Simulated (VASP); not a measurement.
# Band structures of RbCl and RbBr

RbCl and RbBr in one structure type (Fm3̄m), both from an r²SCAN calculation by VASP. They differ in one element alone, Cl and Br, which stand in one column of the periodic table. Each panel has its zero at its own valence-band top.

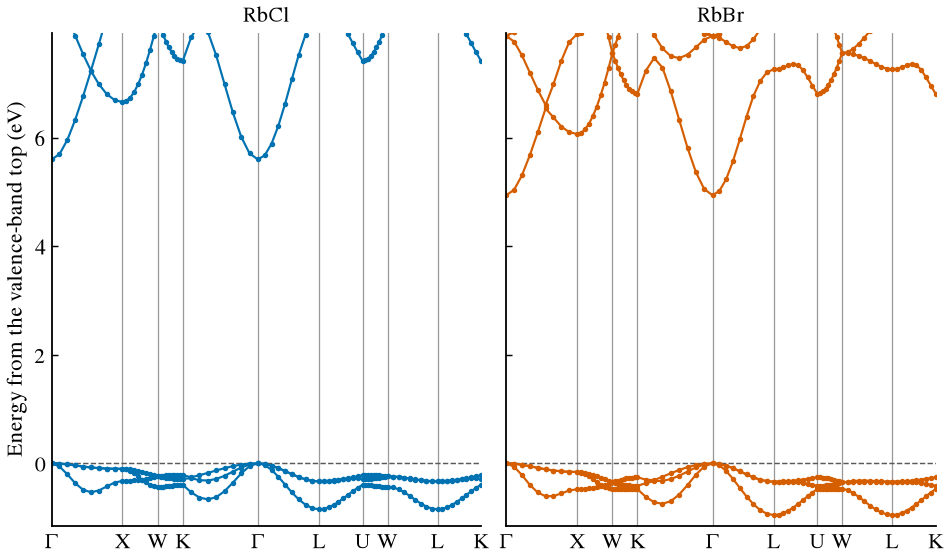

| compound | a (Å) | gap on the path (eV) | kind | valence top | conduction bottom |
| --- | --- | --- | --- | --- | --- |
| RbCl | 6.58 | 5.60 | direct | Γ | Γ |
| RbBr | 6.88 | 4.94 | direct | Γ | Γ |

From RbCl to RbBr the gap falls, from 5.60 to 4.94 eV. Both gaps are direct on this path. Spin–orbit coupling is left out, which matters most for the heaviest of them.

Wall times of the underlying runs (VASP, SCF and bands, r2SCAN, 2 atoms, k-mesh 6×6×6, cutoff 350 eV), all on 4 MPI ranks of Intel Xeon 6975P-C (Granite Rapids), shared host:

| formula | wall time |
| --- | --- |
| RbCl | 20 s |
| RbBr | 36 s |
